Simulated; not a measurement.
# Geometry relaxation of CH₉ClSi₂ (part 1 of 2)

System: CH₉ClSi₂.
Method: RKS PBE0-D4/def2-TZVP.

The geometry is a transition state displaced along its imaginary mode. The reaction was set up to form Si1–Cl7 and Si2–H6 and to break Si1–Si2 and H6–Cl7 (atoms counted from 1 in the order of the input); sticks are drawn by distance alone. Figures and captions count atoms from 1; the log counts them from 0 in places.

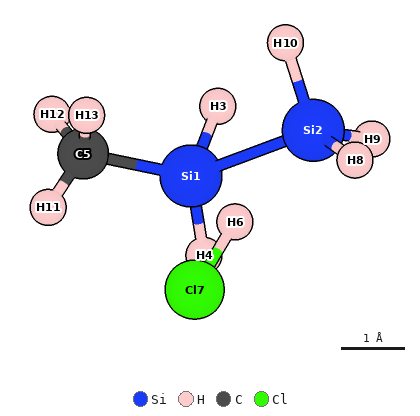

Figure 1. The structure as given in the input (ball-and-stick view, seen at a tilt; atoms are numbered from 1 in the order of the input). Bond lengths as drawn: Cl–H 1.41 Å, C–H 1.05 to 1.12 Å, C–Si 1.88 Å, H–Si 1.48 to 1.49 Å and Si–Si 2.40 Å.

Results in brief

| quantity | value |
| --- | --- |
| outcome | converged |
| total energy | −29451.0559 eV |
| mean-field energy | −29450.8189 eV |
| dispersion energy | −0.2370 eV |
| SCF solution under orbital rotations | stable |
| largest force (length of the vector) at the end | 0.004 eV/Å |
| dipole moment | 1.20 D |
| hardware | 8 threads of Intel Xeon @ 2.50GHz, 31 GiB of memory available, shared host |
| wall time | 41 s (CPU time 4.5 min) |
| peak memory | 0.61 GiB |

Input
```yaml
crystal:
  periodic: [false, false, false]
  atoms:
    - {symbol: Si, position_ang: [-0.822270, 0.049916, -0.064926]}
    - {symbol: Si, position_ang: [0.762819, -1.425352, 0.974032]}
    - {symbol: H, position_ang: [-1.300275, -1.256662, -0.596845]}
    - {symbol: H, position_ang: [-1.844571, 0.559913, 0.882153]}
    - {symbol: C, position_ang: [-0.343516, 1.159465, -1.503134]}
    - {symbol: H, position_ang: [0.548165, 0.529608, 1.095340]}
    - {symbol: Cl, position_ang: [0.755126, 1.882106, 1.424228]}
    - {symbol: H, position_ang: [1.905407, -1.188328, 1.901596]}
    - {symbol: H, position_ang: [-0.228222, -2.294011, 1.642788]}
    - {symbol: H, position_ang: [1.283382, -2.018363, -0.286550]}
    - {symbol: H, position_ang: [-0.450389, 2.185911, -1.304731]}
    - {symbol: H, position_ang: [-0.972024, 0.843089, -2.369163]}
    - {symbol: H, position_ang: [0.706267, 0.972708, -1.794788]}
basis:
  gaussian: {orbitals: def2-TZVP}
hamiltonian: {xc: pbe0, dispersion: d4}
relax: {f_tol: 0.005, max_steps: 200}
```

Launched with:
```bash
dft run in.yaml --threads 8 --pin off --events-out ev --progress --plain --max-ram 19148MiB
```

What the program printed
```
Functional definition: PBE0
  name "PBE0"
  cite "Adamo & Barone, J. Chem. Phys. 110, 6158 (1999) doi:10.1063/1.478522"
  cite "Perdew, Burke & Ernzerhof, Phys. Rev. Lett. 77, 3865 (1996) doi:10.1103/PhysRevLett.77.3865"
  parent pbe
  parameter a = 0.25
  parameter kappa = 0.804
  parameter beta = 0.06672455060314922
  exchange = (1 - a)*pbe_x(kappa = kappa, mu = beta*pi^2/3) + a*exact_x
  correlation = pbe_c(beta = beta)
1380 factors; their error is unknown
mean field evaluation 1: about -29444.6470 eV, gradient 4.7e1 eV
mean field evaluation 2: about -29442.8587 eV, gradient 5.0e1 eV
mean field evaluation 4: about -29449.6081 eV, gradient 1.5e0 eV
mean field evaluation 8: about -29449.6127 eV, gradient 7.5e-2 eV
mean field evaluation 16: about -29449.7112 eV, gradient 1.2e-4 eV
mean field -29449.71116488 eV, -1082.2569235781 hartree, gradient 2.0e-5 eV, S^2 0.000000; 0 other end points of the search recorded, 0 dependent functions left out
the calculation of the forces begins
reference -29449.71120164 eV, -1082.2569249292 hartree; 30, 30 occupied and 166, 166 virtual orbitals, 1380 factors
relax step   1: F+E_penalty+E_count = -29449.98366911 eV  Δ(F+E_penalty+E_count) = +0.000e0 eV  max|allowed force component| = 2.021e0 eV/Å  Δτ_max = 0.0000 Å  (27 SCF iters, accepted)
these checks for a lower state are left out or cut short: starts, cluster_reference, orbital_swaps, neighbouring_geometries, increment
1380 factors; their error is unknown
mean field -29450.09552073 eV, -1082.2710483953 hartree, gradient 7.7e-6 eV, S^2 0.000000; 0 other end points of the search recorded, 0 dependent functions left out
[... from here on the field's lines of each further geometry are left out, up to the last ...]
relax step   2: F+E_penalty+E_count = -29450.36198670 eV  Δ(F+E_penalty+E_count) = -3.783e-1 eV  max|allowed force component| = 1.476e0 eV/Å  Δτ_max = 0.1957 Å  (28 SCF iters, accepted)
relax step   3: F+E_penalty+E_count = -29450.61364820 eV  Δ(F+E_penalty+E_count) = -2.517e-1 eV  max|allowed force component| = 1.459e0 eV/Å  Δτ_max = 0.2000 Å  (28 SCF iters, accepted)
relax step   4: F+E_penalty+E_count = -29450.80050198 eV  Δ(F+E_penalty+E_count) = -1.869e-1 eV  max|allowed force component| = 7.903e-1 eV/Å  Δτ_max = 0.1946 Å  (27 SCF iters, accepted)
relax step   5: F+E_penalty+E_count = -29450.89876518 eV  Δ(F+E_penalty+E_count) = -9.826e-2 eV  max|allowed force component| = 2.021e-1 eV/Å  Δτ_max = 0.1952 Å  (28 SCF iters, accepted)
relax step   6: F+E_penalty+E_count = -29450.95405718 eV  Δ(F+E_penalty+E_count) = -5.529e-2 eV  max|allowed force component| = 3.939e-1 eV/Å  Δτ_max = 0.1951 Å  (27 SCF iters, accepted)
relax step   7: F+E_penalty+E_count = -29450.99392800 eV  Δ(F+E_penalty+E_count) = -3.987e-2 eV  max|allowed force component| = 9.267e-2 eV/Å  Δτ_max = 0.1997 Å  (27 SCF iters, accepted)
relax step   8: F+E_penalty+E_count = -29451.00529955 eV  Δ(F+E_penalty+E_count) = -1.137e-2 eV  max|allowed force component| = 5.505e-1 eV/Å  Δτ_max = 0.1963 Å  (27 SCF iters, accepted)
relax step   9: F+E_penalty+E_count = -29451.02650187 eV  Δ(F+E_penalty+E_count) = -2.120e-2 eV  max|allowed force component| = 1.476e-1 eV/Å  Δτ_max = 0.2000 Å  (27 SCF iters, accepted)
relax step  10: F+E_penalty+E_count = -29451.03154505 eV  Δ(F+E_penalty+E_count) = -5.043e-3 eV  max|allowed force component| = 5.958e-1 eV/Å  Δτ_max = 0.1999 Å  (28 SCF iters, accepted)
relax step  11: F+E_penalty+E_count = -29451.02362468 eV  Δ(F+E_penalty+E_count) = +7.920e-3 eV  max|allowed force component| = 1.135e0 eV/Å  Δτ_max = 0.1951 Å  (28 SCF iters, rejected (line search))
relax step  12: F+E_penalty+E_count = -29451.04550957 eV  Δ(F+E_penalty+E_count) = -1.396e-2 eV  max|allowed force component| = 2.096e-1 eV/Å  Δτ_max = 0.0975 Å  (28 SCF iters, accepted)
relax step  13: F+E_penalty+E_count = -29451.05278274 eV  Δ(F+E_penalty+E_count) = -7.273e-3 eV  max|allowed force component| = 4.053e-2 eV/Å  Δτ_max = 0.0998 Å  (27 SCF iters, accepted)
relax step  14: F+E_penalty+E_count = -29451.05427679 eV  Δ(F+E_penalty+E_count) = -1.494e-3 eV  max|allowed force component| = 1.860e-2 eV/Å  Δτ_max = 0.0420 Å  (27 SCF iters, accepted)
relax step  15: F+E_penalty+E_count = -29451.04791047 eV  Δ(F+E_penalty+E_count) = +6.366e-3 eV  max|allowed force component| = 2.804e-1 eV/Å  Δτ_max = 0.1068 Å  (28 SCF iters, rejected (line search))
relax step  16: F+E_penalty+E_count = -29451.05304990 eV  Δ(F+E_penalty+E_count) = +1.227e-3 eV  max|allowed force component| = 9.875e-2 eV/Å  Δτ_max = 0.0533 Å  (27 SCF iters, rejected (line search))
relax step  17: F+E_penalty+E_count = -29451.05507483 eV  Δ(F+E_penalty+E_count) = -7.980e-4 eV  max|allowed force component| = 7.032e-3 eV/Å  Δτ_max = 0.0266 Å  (27 SCF iters, accepted)
relax step  18: F+E_penalty+E_count = -29451.05557506 eV  Δ(F+E_penalty+E_count) = -5.002e-4 eV  max|allowed force component| = 3.799e-2 eV/Å  Δτ_max = 0.0659 Å  (27 SCF iters, accepted)
relax step  19: F+E_penalty+E_count = -29451.05572433 eV  Δ(F+E_penalty+E_count) = -1.493e-4 eV  max|allowed force component| = 1.078e-2 eV/Å  Δτ_max = 0.0052 Å  (29 SCF iters, accepted)
relax step  20: F+E_penalty+E_count = -29451.05578492 eV  Δ(F+E_penalty+E_count) = -6.060e-5 eV  max|allowed force component| = 2.591e-3 eV/Å  Δτ_max = 0.0087 Å  (28 SCF iters, accepted)
relax step  21: F+E_penalty+E_count = -29451.05582620 eV  Δ(F+E_penalty+E_count) = -4.127e-5 eV  max|allowed force component| = 5.269e-3 eV/Å  Δτ_max = 0.0151 Å  (28 SCF iters, accepted)
relax step  22: F+E_penalty+E_count = -29451.05583423 eV  Δ(F+E_penalty+E_count) = -8.035e-6 eV  max|allowed force component| = 5.902e-3 eV/Å  Δτ_max = 0.0097 Å  (28 SCF iters, accepted)
the calculation of the forces begins
reference -29450.81890776 eV, -1082.2976323780 hartree; 30, 30 occupied and 166, 166 virtual orbitals, 1380 factors
relax step  23: F+E_penalty+E_count = -29451.05584491 eV  Δ(F+E_penalty+E_count) = -1.068e-5 eV  max|allowed force component| = 3.309e-3 eV/Å  Δτ_max = 0.0038 Å  (22 SCF iters, accepted)
```

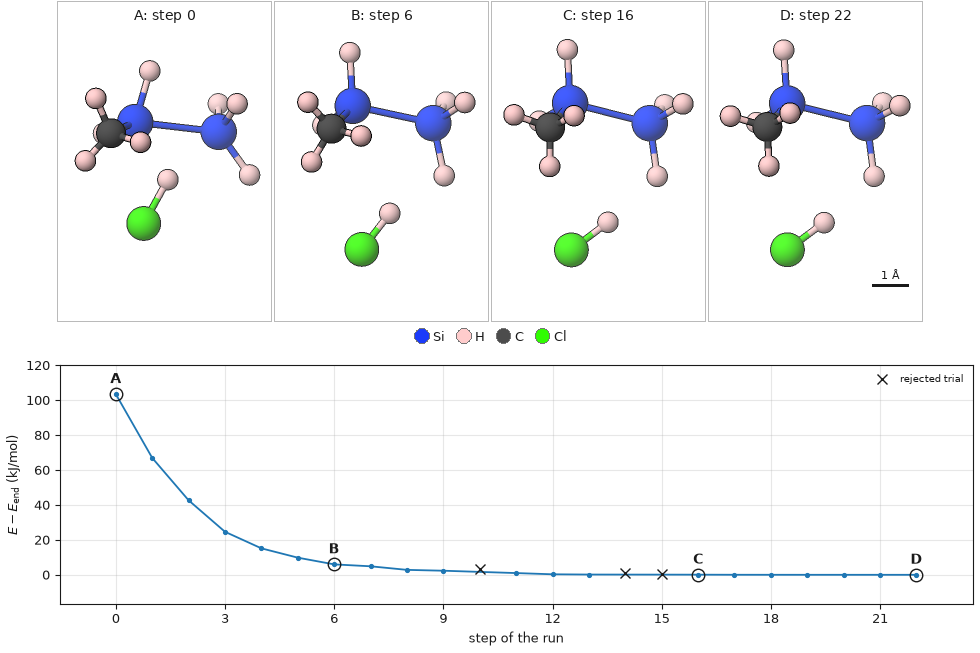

Figure 2. Frames of the relaxation (ball-and-stick view, seen at a tilt) above the curves, on which the letters mark them (the first geometry is step 0 here and step 1 in the log).

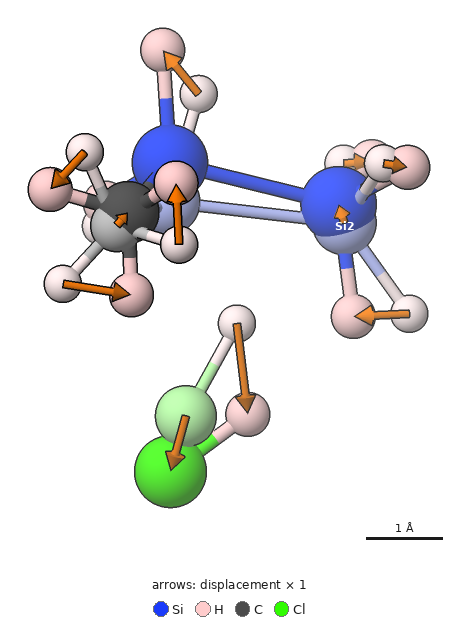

Figure 3. Start (faint) and end (solid) with the displacements as orange arrows, at true length (ball-and-stick view, seen at a tilt). The two geometries are laid on each other by the best rigid fit. After 22 geometry steps the energy has fallen by 103.4 kJ/mol. The largest force component goes from 2 to 0.0033 eV/Å. The line search rejected the trial steps at points 10, 14, 15 (counted from 0) and went back. H6 moves most after the best rigid fit: 1.23 Å. By element the largest moves are H 1.23 Å, Cl 0.79 Å, Si 0.52 Å, C 0.23 Å. Distances before and after: H6–Cl7 1.407 → 1.285 Å, Si1–Si2 2.402 → 2.344 Å, C5–H11 1.051 → 1.092 Å, C5–H12 1.116 → 1.092 Å. Among the angles that change: Si2–Si1–H3 80.1° → 106.9°, Si1–Si2–H8 132.6° → 111.5°, Si1–Si2–H10 96.3° → 111.3°. (Atoms are counted from 1 in the order of the input.)

```
1380 factors; their error is unknown
mean field -29450.81886942 eV, -1082.2976309692 hartree, gradient 1.1e-5 eV, S^2 0.000000; 1 other end points of the search recorded, 0 dependent functions left out
the calculation of the forces begins
reference -29450.81890776 eV, -1082.2976323780 hartree; 30, 30 occupied and 166, 166 virtual orbitals, 1380 factors
Total energy: -29451.05588325 eV, -1082.3063410667 hartree
Atom 0 at    -1.049786    -0.323071    -0.342738 Å, force     0.001592     0.001661    -0.001741 eV/Å
Atom 1 at     0.619790    -1.518378     0.786754 Å, force     0.001757     0.000309     0.001019 eV/Å
Atom 2 at    -1.895722    -1.324572    -1.052201 Å, force    -0.000270    -0.001393     0.000290 eV/Å
Atom 3 at    -1.904538     0.357856     0.668375 Å, force    -0.000707     0.000684     0.000562 eV/Å
Atom 4 at    -0.332714     0.910383    -1.557098 Å, force    -0.001679    -0.000578     0.003154 eV/Å
Atom 5 at     1.171803     1.246488     1.883084 Å, force    -0.000648     0.002702     0.000331 eV/Å
Atom 6 at     0.910853     2.505023     1.874325 Å, force     0.001082    -0.003309    -0.000609 eV/Å
Atom 7 at     1.480874    -0.612866     1.611035 Å, force    -0.002299    -0.000771    -0.001425 eV/Å
Atom 8 at     0.038731    -2.524090     1.715741 Å, force     0.000808     0.000516    -0.000996 eV/Å
Atom 9 at     1.528002    -2.212469    -0.166449 Å, force    -0.000675    -0.000084     0.000885 eV/Å
Atom 10 at     0.265875     1.660742    -1.036998 Å, force     0.000749     0.001032     0.001364 eV/Å
Atom 11 at    -1.134080     1.425342    -2.091657 Å, force    -0.000672     0.000056    -0.001359 eV/Å
Atom 12 at     0.300811     0.409612    -2.292175 Å, force     0.000962    -0.000825    -0.001476 eV/Å
Dipole moment:     0.013443    -0.155853    -0.194501 e Å
```

Trajectory as extended XYZ (Å, eV, eV/Å), 23 frames, from step=1 to step=23
```
13
Properties=species:S:1:pos:R:3:forces:R:3 step=1 energy=-29449.98367
Si   -0.8223    0.0499   -0.0649   -0.3772  -0.3558  -0.4303
Si    0.7628   -1.4254    0.9740    0.0598  -0.3662  -0.2079
H    -1.3003   -1.2567   -0.5968   -0.3137  -0.0707  -0.2458
H    -1.8446    0.5599    0.8822    0.0554  -0.0210  -0.0985
C    -0.3435    1.1595   -1.5031    0.2016  -2.0208  -0.8386
H     0.5482    0.5296    1.0953    0.4425   0.7860   0.4366
Cl    0.7551    1.8821    1.4242    0.3443   0.4602   0.3682
H     1.9054   -1.1883    1.9016   -0.1327   0.2020  -0.0800
H    -0.2282   -2.2940    1.6428   -0.0203  -0.2137   0.0372
H     1.2834   -2.0184   -0.2866    0.0323  -0.1525   0.0709
H    -0.4504    2.1859   -1.3047   -0.2537   1.3342   0.3129
H    -0.9720    0.8431   -2.3692    0.3376   0.3624   0.5162
H     0.7063    0.9727   -1.7948   -0.3760   0.0559   0.1592
13
Properties=species:S:1:pos:R:3:forces:R:3 step=2 energy=-29450.36199
Si   -0.8361    0.0000   -0.0888   -0.2814  -0.5618  -0.3437
Si    0.7488   -1.4622    0.9470   -0.0409  -0.0177  -0.1150
H    -1.3966   -1.2637   -0.6708   -0.1496   0.0617  -0.0557
H    -1.8477    0.5338    0.8522    0.0421   0.0628  -0.0022
C    -0.3470    1.1185   -1.5087    0.1341  -0.5627  -0.2711
H     0.6046    0.6774    1.1534    0.4541   1.4762   0.5667
Cl    0.8503    2.0163    1.5302   -0.0427  -0.8996  -0.1576
H     1.8668   -1.1265    1.8752   -0.1298   0.1135  -0.0926
H    -0.2111   -2.3619    1.6323    0.0498  -0.1175   0.0283
H     1.3014   -2.0928   -0.2810    0.0503  -0.1025   0.0622
H    -0.4609    2.1645   -1.2732   -0.0697   0.3517   0.1083
H    -0.9705    0.8534   -2.3764    0.1154   0.1592   0.2249
H     0.6978    0.9432   -1.7914   -0.1317   0.0366   0.0475
13
Properties=species:S:1:pos:R:3:forces:R:3 step=3 energy=-29450.61365
Si   -0.9110   -0.1271   -0.1453   -0.3017   0.1308  -0.4099
Si    0.6871   -1.4412    0.8992    0.3776  -0.7893   0.2728
H    -1.5466   -1.3293   -0.7857   -0.0759   0.2056   0.0347
H    -1.8437    0.4847    0.8305   -0.0837  -0.0518   0.0079
C    -0.3364    1.0955   -1.4520   -0.0668  -0.1868  -0.1787
H     0.6903    0.8113    1.1114    0.4178   1.4592   0.5315
Cl    0.9630    2.0984    1.4766   -0.1553  -1.0234  -0.2191
H     1.7744   -1.0139    1.8229   -0.0904   0.2404  -0.0821
H    -0.1509   -2.4048    1.6673   -0.0073  -0.0170  -0.0391
H     1.3370   -2.1654   -0.2296   -0.0095   0.0036  -0.0013
H    -0.4576    2.1318   -1.1337   -0.0222  -0.0931   0.0311
H    -0.9213    0.9234   -2.3618    0.0426   0.1047   0.0564
H     0.7156    0.9366   -1.6997   -0.0252   0.0171  -0.0040
13
Properties=species:S:1:pos:R:3:forces:R:3 step=4 energy=-29450.80050
Si   -0.9205   -0.1660   -0.1735   -0.2400  -0.1943  -0.2708
Si    0.6806   -1.5013    0.8877    0.1242  -0.2522   0.1052
H    -1.6251   -1.3241   -0.8305   -0.0096   0.2363   0.0619
H    -1.8465    0.4589    0.8047   -0.0378  -0.0169   0.0177
C    -0.3413    1.0672   -1.4682   -0.0836   0.3183   0.1587
H     0.7665    0.9608    1.2096   -0.0137  -0.5014  -0.0431
Cl    1.0261    2.1577    1.5503    0.1860   0.7903   0.2468
H     1.7341   -0.9356    1.7929   -0.1817   0.0027  -0.1584
H    -0.1470   -2.4658    1.6729    0.1262   0.0188  -0.0389
H     1.3557   -2.2165   -0.2348    0.0221  -0.0158   0.1059
H    -0.4646    2.1045   -1.1161    0.0502  -0.3918  -0.0873
H    -0.9266    0.9392   -2.3792   -0.0304   0.0145  -0.0430
H     0.7086    0.9208   -1.7158    0.0879  -0.0083  -0.0549
13
Properties=species:S:1:pos:R:3:forces:R:3 step=5 energy=-29450.89877
Si   -0.9530   -0.2055   -0.2125   -0.0583  -0.0513  -0.0899
Si    0.6573   -1.5303    0.8598    0.0246  -0.2021   0.0083
H    -1.7003   -1.3220   -0.8755   -0.0364   0.1459   0.0025
H    -1.8526    0.4330    0.7853   -0.0245  -0.0283  -0.0015
C    -0.3463    1.0482   -1.4782   -0.0373   0.0820   0.0625
H     0.8768    1.0371    1.3515    0.0970   0.1734   0.1051
Cl    1.0565    2.2946    1.5864   -0.0064  -0.0556   0.0046
H     1.6851   -0.9121    1.7505   -0.0854   0.0922  -0.0640
H    -0.1181   -2.5080    1.6777    0.0776   0.0220  -0.0301
H     1.3811   -2.2590   -0.2215    0.0098  -0.0006   0.0647
H    -0.4514    2.0698   -1.0978    0.0197  -0.1628  -0.0099
H    -0.9376    0.9591   -2.3914    0.0011   0.0134  -0.0162
H     0.7025    0.8952   -1.7343    0.0184  -0.0283  -0.0361
13
Properties=species:S:1:pos:R:3:forces:R:3 step=6 energy=-29450.95406
Si   -0.9824   -0.2447   -0.2446   -0.0904  -0.0100  -0.0855
Si    0.6363   -1.5592    0.8327    0.0303  -0.1445   0.0125
H    -1.7925   -1.3041   -0.9281    0.0256   0.1248   0.0206
H    -1.8575    0.4107    0.7687    0.0169  -0.0551  -0.0106
C    -0.3459    1.0270   -1.4815   -0.0806   0.1141   0.0435
H     1.0119    1.0919    1.4812    0.0734   0.3939   0.0901
Cl    1.0463    2.3850    1.5927   -0.0065  -0.3511  -0.0103
H     1.6254   -0.8418    1.7044   -0.1129   0.0161  -0.0883
H    -0.0829   -2.5512    1.6883    0.0855   0.0844  -0.0400
H     1.4146   -2.3020   -0.2042   -0.0198   0.0644   0.0853
H    -0.4268    2.0377   -1.0654    0.0287  -0.1826  -0.0215
H    -0.9451    0.9887   -2.3955    0.0414  -0.0128   0.0405
H     0.6985    0.8621   -1.7485    0.0084  -0.0416  -0.0365
```
